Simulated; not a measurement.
In doubt: masses and optical values from hybrid runs of this build are listed as unsure, which bears on the screening that GW takes from such a start.

Sr2Ta2O7 (Cmcm), computed twice by G0W0.

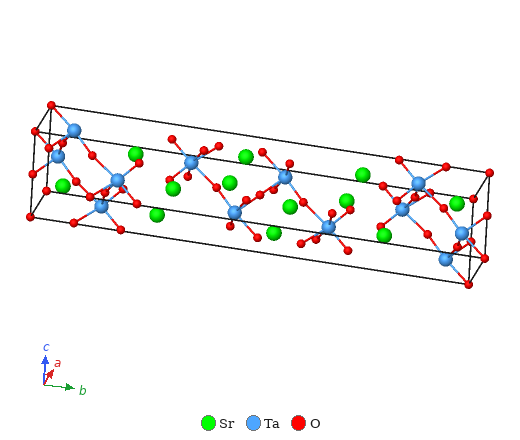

The structure (strontium green, tantalum blue, oxygen red). Some periodic images of atoms are drawn too.

Symmetry: Cmcm, No. 63, orthorhombic system. Conventional cell: a = 3.961 Å, b = 27.373 Å, c = 5.711 Å, α = 90.00°, β = 90.00°, γ = 90.00°. Sr has 6 O at 2.49 to 2.58 Å nearest. Sr has 12 O at 2.62 to 2.86 Å nearest. Nearest to Ta lie 6 O at 1.87 to 2.15 Å. Ta has 6 O at 1.91 to 2.07 Å nearest. Nearest to O lie 2 Ta at 2.07 Å and 4 Sr at 2.84 Å. Nearest to O lie 2 Ta at 1.99 Å and 3 Sr at 2.73 to 2.86 Å. Farther neighbours and most contacts between anions are not listed.

```
Sr Ta O
1.0
     1.98040  -13.68659    0.00000
     1.98040   13.68659    0.00000
     0.00000    0.00000    5.71143
Sr Ta O
4 4 14
Direct
  0.28630 0.71370 0.75000
  0.71370 0.28630 0.25000
  0.44685 0.55315 0.25000
  0.55315 0.44685 0.75000
  0.84053 0.15947 0.25000
  0.15947 0.84053 0.75000
  0.94509 0.05491 0.75000
  0.05491 0.94509 0.25000
  0.00000 0.00000 0.00000
  0.00000 0.00000 0.50000
  0.54672 0.45328 0.25000
  0.45328 0.54672 0.75000
  0.90090 0.09910 0.00811
  0.09910 0.90090 0.99189
  0.09910 0.90090 0.50811
  0.90090 0.09910 0.49189
  0.79385 0.20615 0.48829
  0.20615 0.79385 0.51171
  0.20615 0.79385 0.98829
  0.79385 0.20615 0.01171
  0.35098 0.64902 0.25000
  0.64902 0.35098 0.75000
```

The cell and positions are those that the Materials Project relaxed with its own functionals (PBE, PBE+U or r2SCAN), kept fixed. Spin-orbit coupling is left out unless a run names it. PAW set soft_2, made with PBE.

The first (start HSE06, 4×4×2 mesh, 429 empty bands, screening to 72 eV; 1 × NVIDIA GB200 (shared by 2 runs) with 24 threads of Arm Neoverse V2, shared host) gave, on its mesh: starting gap 4.43 eV, G0W0 gap 5.08 eV, RPA ε∞ (mean) 3.48, 82 s.

Q: The second changes start from HSE06 to PBE0. What does it give?

It gave: starting gap 5.19 eV, G0W0 gap 5.30 eV, RPA ε∞ (mean) 3.30, 78 s. The G0W0 gap moves by +0.22 eV, +0.76 eV from the start and −0.54 eV from the correction. Σc changes by −0.14 eV at the valence top and +0.10 eV at the conduction bottom, and Σx − Vxc between them by −0.78 eV.

Limits: not at the basis limit; no spin-orbit coupling; coarse k mesh.

[Paths, hosts, dates, memory and timing lines, banners, echoed tables and standing remarks are left out of the program output.]

[Logs are printed without paths, hosts, clocks, repeated set-up lines and the standing remarks that a program may print on its own settings, such as how far it seeks lower states.]

[Runs of the session that timed out or met a known fault of the program may be left out.]

[Cells called generated may have been cut or substituted from an entry of the Crystallography Open Database or the Materials Project.]

[Hosts, paths, dates, database ids (printed as entryN), source tags and the programs' standing remarks are cut or masked in the printed files.]
